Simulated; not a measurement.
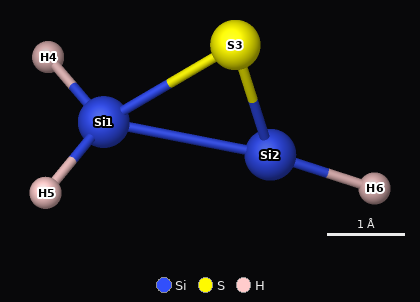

*The structure (ball-and-stick view, seen at a tilt; atoms are numbered from 1 in the order of the input).*

Bond lengths as drawn: H–Si 1.47 to 1.48 Å, Si–Si 2.24 Å and S–Si 2.03 to 2.22 Å.

## Single-point calculation of Si2H3S (charge +1)

- system: Si2H3S, charge +1
- method: RKS PBE-D4/def2-TZVPP

The geometry is a minimum found at another level. The geometry comes from this level: PBE0-D4/def2-TZVP.

## What the program printed
```
Functional definition: PBE
  name "PBE"
  cite "Perdew, Burke & Ernzerhof, Phys. Rev. Lett. 77, 3865 (1996) doi:10.1103/PhysRevLett.77.3865"
  parent pbe
  parameter kappa = 0.804
  parameter beta = 0.06672455060314922
  exchange = pbe_x(kappa = kappa, mu = beta*pi^2/3)
  correlation = pbe_c(beta = beta)
1037 factors; their error is unknown
mean field evaluation 1: about -26614.8317 eV, gradient 4.1e1 eV
mean field evaluation 2: about -26596.5465 eV, gradient 8.3e1 eV
mean field evaluation 4: about -26619.6097 eV, gradient 7.7e0 eV
mean field evaluation 8: about -26619.7608 eV, gradient 2.4e-1 eV
mean field evaluation 16: about -26619.7266 eV, gradient 6.3e-5 eV
mean field -26619.72660243 eV, -978.2569091407 hartree, gradient 6.3e-5 eV, S^2 0.000000; 0 other end points of the search recorded, 0 dependent functions left out
reference -26619.72664422 eV, -978.2569106764 hartree; 23, 23 occupied and 145, 145 virtual orbitals, 1037 factors
Total energy: -26619.87634352 eV, -978.2624120240 hartree
```

This output came from the following input.

## Input
```yaml
crystal:
  periodic: [false, false, false]
  atoms:
    - {symbol: Si, position_ang: [-0.745711, 0.077734, -0.645669]}
    - {symbol: Si, position_ang: [0.746018, 0.195519, 1.020234]}
    - {symbol: S, position_ang: [1.100069, -1.148130, -0.463121]}
    - {symbol: H, position_ang: [-1.996261, -0.664280, -0.415833]}
    - {symbol: H, position_ang: [-0.697218, 1.099865, -1.704064]}
    - {symbol: H, position_ang: [1.593103, 0.439292, 2.208453]}
basis:
  gaussian: {orbitals: def2-TZVPP}
total_charge: 1
hamiltonian: {xc: pbe, dispersion: d4}
```

Run as:
```bash
dft run in.yaml --threads 2 --pin off --events-out ev --progress --plain --max-ram 4352MiB
```

## Summary

| quantity | value |
| --- | --- |
| outcome | converged |
| total energy | −26619.8763 eV |
| mean-field energy | −26619.7266 eV |
| dispersion energy | −0.1497 eV |
| SCF solution under orbital rotations | stable |
| hardware | 2 threads of Arm Neoverse V1, 95 GiB of memory available, shared host |
| wall time | 1.9 s (CPU time 3.7 s) |
| peak memory | 0.19 GiB |
